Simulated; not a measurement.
# Charge state −1 of H_O in La2O3 (P-3m1), part 2 of 2

Wanted: the geometry of H_O at charge −1 in La2O3 (P-3m1), and the states that it brings. We take a cell of 90 host atoms with 1 O taken out and 1 H put in.

Plane-wave PAW DFT, PBE; relaxation and single points of a defect supercell at fixed charge in a uniform background.

So far: The starting structure; Relaxation, PBE.

### Step 2. Relaxation, PBE (continued)

Level of this step: plane-wave PAW DFT, PBE; relaxation of all atoms of a defect supercell at fixed charge in a uniform background; PAW set soft_1.

Step by step:

```tsv
step	energy less that of the first step (eV)	largest force component (eV/Å)
1	0.0000	1.5309
2	-0.6297	1.5227
3	-1.3518	0.4262
4	-1.5046	0.2300
5	-1.5708	0.1838
6	-1.5932	0.1741
7	-1.6188	0.0967
8	-1.6391	0.0529
9	-1.6525	0.0848
10	-1.6603	0.0641
11	-1.6655	0.0449
12	-1.6674	0.0247
13	-1.6686	0.0131
14	-1.6690	0.0089
```

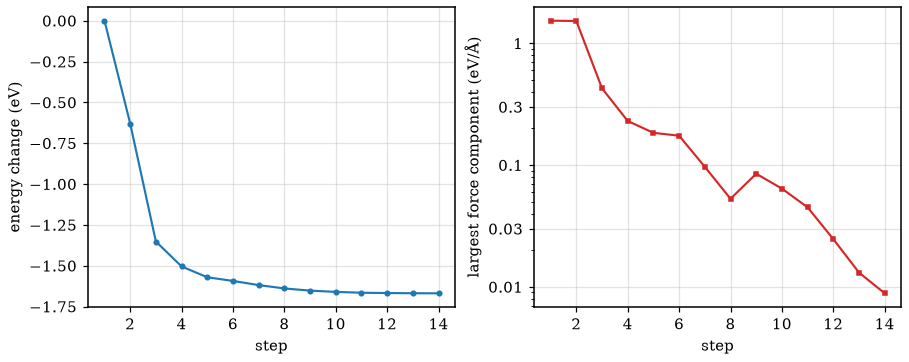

Energy and largest force along the relaxation.

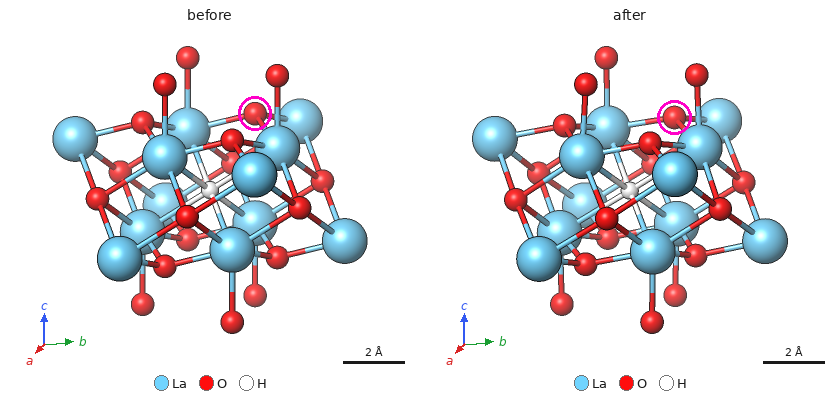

Before and after: the atoms that start within 5 Å of the centre. O58, which moves most, is ringed if it is among them.

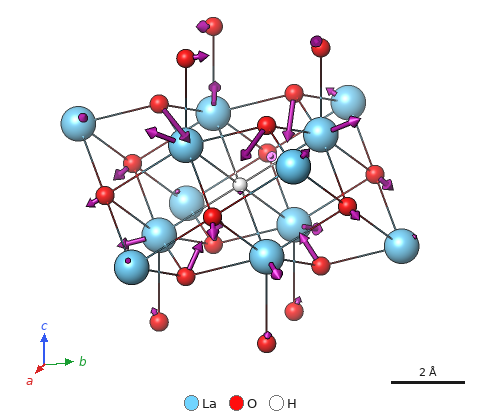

Displacements in the relaxation from the typed sites near the centre, exaggerated, the mean shift taken out; the longest in the cell stands for 0.14 Å.

The atoms that moved most (Å, from the sites as typed, ahead of the random displacement, the mean shift of all atoms taken out):

```tsv
atom	dx	dy	dz	length
O58	0.084	-0.001	-0.106	0.135
O88	-0.043	-0.073	-0.104	0.134
O48	-0.038	0.072	-0.105	0.133
La87	0.036	0.093	0.048	0.110
La47	-0.097	-0.015	0.046	0.109
La77	0.063	-0.075	0.045	0.108
O44	0.047	0.022	0.078	0.094
O74	-0.043	0.030	0.077	0.093
```

The largest force component ends at 0.0089 eV/Å, within the tolerance of 0.01 eV/Å. The energy fell by 1.67 eV, counted from the randomly displaced start.

Neighbours of H90 at the end:

```tsv
atom	distance (Å)
La81	2.821
La51	2.821
La41	2.822
La77	2.850
La47	2.852
La87	2.852
O88	3.043
O58	3.043
O48	3.046
O84	3.061
O74	3.062
O44	3.062
```

### Step 3. Single point

This run also reports how far each state near the gap is spread.

Contents of qm1.point/input.yaml:

```yaml
crystal:
  checkpoint: "../qm1.relax_smeared.run"
  host: checkpoint
total_charge: -1
basis:
  ecutwfc: 420
  xc_grid: 2
hamiltonian:
  xc: pbe
  pseudopotentials: { kind: paw, paw: { folder: soft_1 } }
kpoints:
  mp_grid: { grid: [1, 1, 1] }
scf:
  occupations: { method: fermi_dirac, width: 0.01 }
  max_iter: 60
output:
  forces: true
  eigenvalues: true
  charged_corrections:
    epsilon: [4.91, 4.91, 4.84]
    static_epsilon: [26.3, 26.3, 27.07]
    defect_position: [0.666667, 0.666667, 0.5]
  eigenstates: { localisation: true }
  populations: true
  band_densities: [{ bands: [v1, v1] }, { bands: [c1, c1] }]
  write_density: true
  write_potential: true
  volumetric_format: npy
checkpoint:
  read: "../qm1.relax_smeared.run"
  write: "../qm1.point.run"
  compress: false
  write_wavefunctions: false
  write_every: 100000
```

Started as:

```bash
dft run input.yaml --threads 4 --pin off --max-ram 11304MiB --backend cpu --events-out ev --progress --plain --runs-dir out
```

Numbers of over 12 decimals in the logs are rounded to 6 here.

The log of the run:

```text
[...]
crystal.checkpoint: the structure is that of <dir>, a `relax` run, at its step 14: its result, under pbe at a charge of -1 e; 90 atoms read, 0 with a starting moment; crystal.structure_sha256 for this input is
La: projections on atomic orbitals take those of the free atom [Kr 4d10] 4f0 5s2 5p6 5d1 6s2, of charge +0.00 (hamiltonian.pseudopotentials.projection_atoms); the dataset's partial waves leave at most 1.9e-5 of an orbital's norm unspanned inside its sphere
[...]
Crystal: 90 atoms, lattice volume = 1497.829 Å³
Basis set: ecut = 420 eV, 29333 PW (Γ), exchange–correlation on 160×160×180 points (8 copies of the dense FFT grid, shifted against one another)
Bands: 448, of which v1, the nominal top of the filled ones, is band 358 counted from 1 (357 counted from 0)
Symmetry: 1 space group operations
[...]
k-points: 1
[...]
Stability of the state it starts from, as read at its close in the unpolarized treatment: not read negative (Ritz values of 1 − χ₀K, real part plus size of imaginary part, from 1.1 to 1.8, by its mixing steps under no symmetry)
[...]
SCF iter   1: F=—  HF=-255257.460574 eV  |F-HF|=—  |Δ(HF+E_count)|=         —  Δρ=2.23e-6  dr2=7.00e-8  ethr=3.09e-11  ⟨swp⟩=5.0  Hψ=1150  notcnv=0
[...]
SCF iter   2: F=-255257.460574 eV  HF=-255257.460574 eV  |F-HF|=1.55e-8  |Δ(HF+E_count)|=   1.97e-8  Δρ=1.23e-6  dr2=2.64e-8  ethr=9.77e-12  ⟨swp⟩=10.0  Hψ=2597  notcnv=0
SCF 1 converged in 2 iterations: F = -255257.460574 eV  dr2 = 2.64e-8
[...]
SCF converged after 2 iterations
Free energy (F): -255257.460574 eV
[...]
Internal energy: -255257.460574 eV  (E = F + TS)
E sigma→0 (E₀):  -255257.460574 eV
Fermi energy:    13.010883 eV
[...]
--- Forces (eV/Å), atoms counted from 1 ---
  atom   1  La    -0.00299743     0.00505414     0.00049812
  atom   2  La     0.00130422     0.00427815     0.00309842
  [... 38 atoms left out ...]
  atom  41  La    -0.00298311     0.00197846    -0.00121446
  [... 5 atoms left out ...]
  atom  47  La    -0.00452713    -0.00070920    -0.00073808
  atom  48  O      0.00071576    -0.00026856    -0.00099235
  [... 2 atoms left out ...]
  atom  51  La     0.00238298     0.00002409    -0.00251035
  [... 6 atoms left out ...]
  atom  58  O      0.00082946     0.00242490    -0.00379197
  [... 18 atoms left out ...]
  atom  77  La    -0.00216434    -0.00274055     0.00066883
  [... 3 atoms left out ...]
  atom  81  La    -0.00166847    -0.00328717    -0.00152628
  [... 5 atoms left out ...]
  atom  87  La     0.00325035     0.00453274    -0.00245016
  atom  88  O      0.00049219     0.00181082    -0.00100153
  [... 1 atom left out ...]
  atom  90  H      0.00024631    -0.00033476     0.00010197
  max |Σ_I F_I| component: 2.30e-5 eV/Å
[...]
F Makov-Payne    = n/a  (the rows are of the electrons' constant alone; dft place-levels tells what screens the charge)
[...]
--- Band table (eV) ---
[...]
--- Löwdin populations: 90 sites ---
  site symbol       q [e]
     0     La     10.1644
     1     La     10.1614
  [... 38 atoms left out ...]
    40     La     10.2123
  [... 5 atoms left out ...]
    46     La     10.2482
    47      O      6.4876
  [... 2 atoms left out ...]
    50     La     10.2121
  [... 6 atoms left out ...]
    57      O      6.4858
  [... 18 atoms left out ...]
    76     La     10.2465
  [... 3 atoms left out ...]
    80     La     10.2123
  [... 5 atoms left out ...]
    86     La     10.2492
    87      O      6.4853
  [... 1 atom left out ...]
    89      H      1.2805
  spilling = 0.002044 (of n_electrons = 716.000000)
--- Band densities, each state counted as filled ---
  window                                       electrons  max residual (eV)  cut levels
  bands: [v1, v1]                               2.000000             1.2e-9           0
  bands: [c1, c1]                               2.000000             3.4e-5           0
```

Wall time 23 s (4 threads of Arm Neoverse V1, shared host); peak memory 2.1 GiB.

From eigenstates.tsv, first k-point; energies on the run's zero. The participation number counts the atoms that a state is spread over, of 90; bands count from 0.

```tsv
spin	band	energy (eV)	occupation	participation	largest share on	share
both	352	9.255	2.00	60.8	O33	0.02
both	353	9.280	2.00	36.7	O65	0.05
both	354	9.297	2.00	27.5	O40	0.08
both	355	9.299	2.00	27.5	O40	0.08
both	356	9.361	2.00	37.1	H90	0.06
both	357	12.824	2.00	49.9	La87	0.03
both	358	13.202	0.00	45.7	La87	0.04
both	359	13.208	0.00	45.1	La77	0.05
both	360	13.280	0.00	73.6	La21	0.02
both	361	13.386	0.00	54.6	La81	0.03
both	362	13.387	0.00	54.4	La41	0.04
```

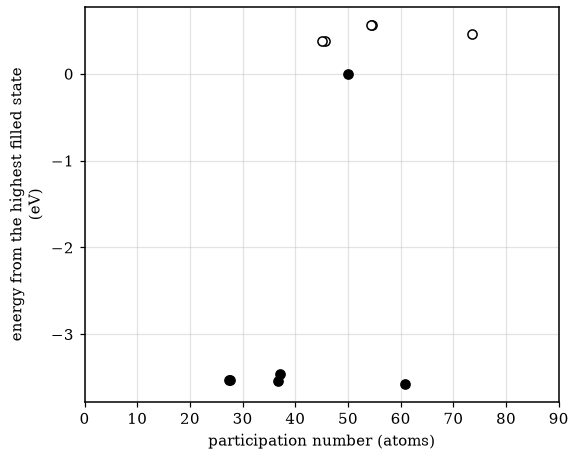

States next to the filling edge at the first k-point: energy against spread. Filled marks are occupied, open marks empty.

Under PBE at the zone centre alone, the highest filled state is spread over 50 of 90 atoms, and the lowest empty one, 0.38 eV above it, is spread over 46 of 90 atoms.

Löwdin populations of the atoms near the centre, and their excess over far atoms of the same element, which can also hold differences between inequivalent host sites (the log counts sites from 0):

```tsv
atom	distance from the centre (Å)	electrons	excess
H90	0.02	1.280	-
La81	2.83	10.212	0.034
La51	2.83	10.212	0.034
La41	2.83	10.212	0.034
La77	2.84	10.246	0.068
La87	2.84	10.249	0.071
La47	2.84	10.248	0.070
O88	3.03	6.485	-0.070
```

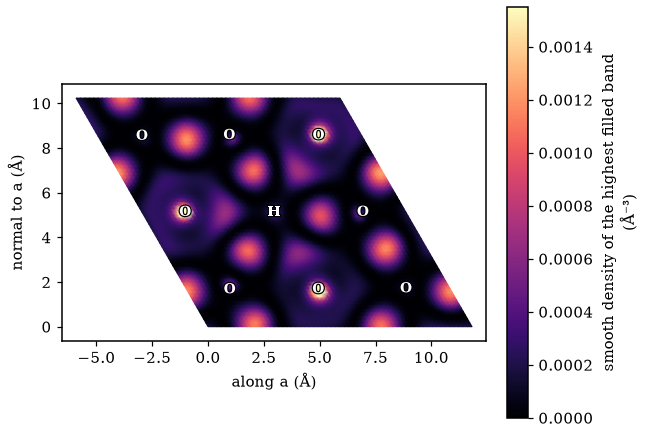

Smooth density of the highest filled band in the ab plane at fractional z = 0.500, through the centre, with atoms of O and H within 0.45 Å of it.

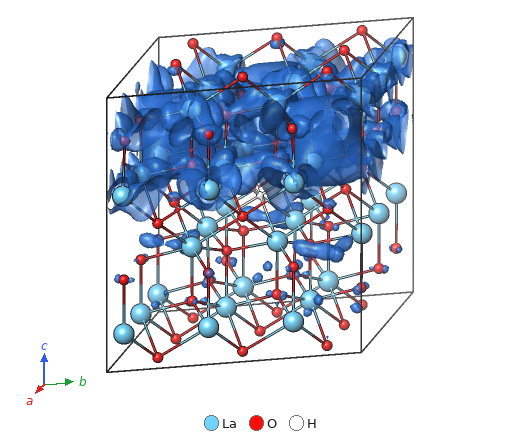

Surface of smooth density of the highest filled band = 0.0026 Å⁻³, which holds about 70 % of the integral of its size.

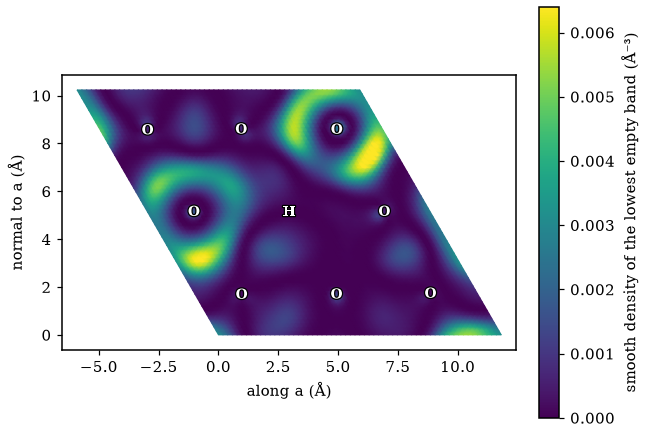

Smooth density of the lowest empty band in the ab plane at fractional z = 0.500, through the centre, with atoms of O and H within 0.45 Å of it.

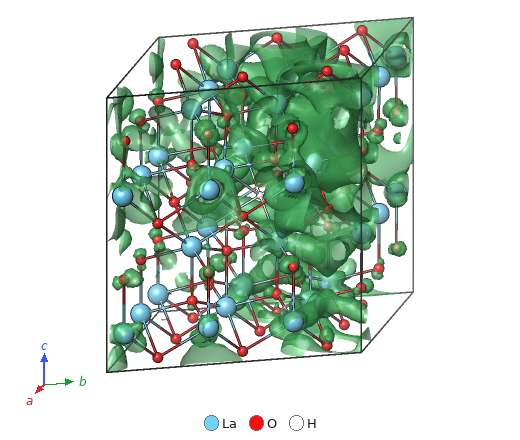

Surface of smooth density of the lowest empty band = 0.0027 Å⁻³, which holds about 70 % of the integral of its size.

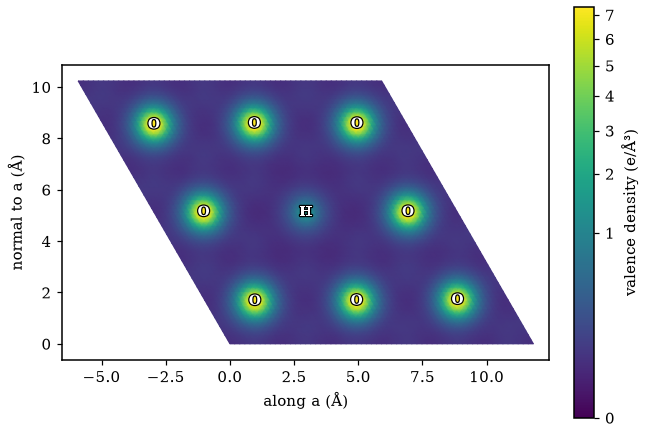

Valence density in the ab plane at fractional z = 0.500, through the centre, with atoms of O and H within 0.45 Å of it. It is the smooth field of the valence electrons, not physical close to the nuclei. The colour scale is stretched toward low values.

From the caveats of place-levels on the PBE run of this state at the zone centre alone, each cut to its opening words:

- charge −1: it parts from the run at its places by a charge that spreads by about 4.9 Å along one vector (1.8 Å or more is wide), by its potential at epsilon [4.91, 4.91, [...]
- charge −1: its only k-point is the zone centre, where a defect's energies can be off by tenths of an eV or more
- charge −1: its displacements don't fall off away from the defect: farther atoms stand 0.043 Å off the host's places

### Step 4. Summary of results

```yaml
charge: −1
total_moment: none, the run has no spin polarisation
energy_gained_in_the_first_finished_relaxation_of_this_state_as_set_up: 1.67 eV, from the randomly displaced start
largest_displacement_from_the_ideal_sites: 0.14 Å
neighbours_of_h90: La 2.82, La 2.82, La 2.82, La 2.85, La 2.85, La 2.85 Å
move_of_h90_off_its_site: 0.01 Å
highest_filled_state_at_the_first_k_point: spread over 50 of 90 atoms
lowest_empty_state_at_the_first_k_point: 0.38 eV above it, spread over 46 of 90 atoms
```

What this shows: At charge −1 the cell relaxes by 1.67 eV from its start (a figure that depends in part on that start) in its first finished relaxation; after the last one (PBE) atoms stand up to 0.14 Å from the ideal sites; at the first k-point the highest filled state is spread over 50 of 90 atoms and the lowest empty one lies 0.38 eV above it. place-levels (PBE) holds charge −1 at 0 μB (lowest) and 2 μB (0.15 eV over the lowest), and puts (+1/−1) at 3.66 eV above the valence top, with a gap of 3.84 eV. The energy fell by 1.669 eV from the randomly displaced start; against the sites as typed, O58 ends farthest off, by 0.14 Å, once the mean shift is taken out. Against a neutral run at the same places, place-levels reads the difference in charge as wide (4.95 Å where it is widest against the cell, wide from 1.77 Å); the carrier so read can be that of either run. Limits: sampling at the zone centre alone can move energies of charged and open-shell states by tenths of an eV or more in cells of this size; PBE makes the gap too small and tends to spread out bound carriers; spin–orbit coupling, which can matter with heavy atoms, is left out.

[Logs are printed without paths, hosts, clocks, repeated set-up lines and the standing remarks that a program may print on its own settings, such as how far it seeks lower states.]

[Hosts, paths, dates, database ids (printed as entryN), source tags and the programs' standing remarks are cut or masked in the printed files.]

[A defect's name tells the site on which it was built; relaxed atoms can leave that site.]

[For some hosts the program warned that the k-mesh of the response run may be too coarse for force constants and the static dielectric constant; such warnings are not shown here.]
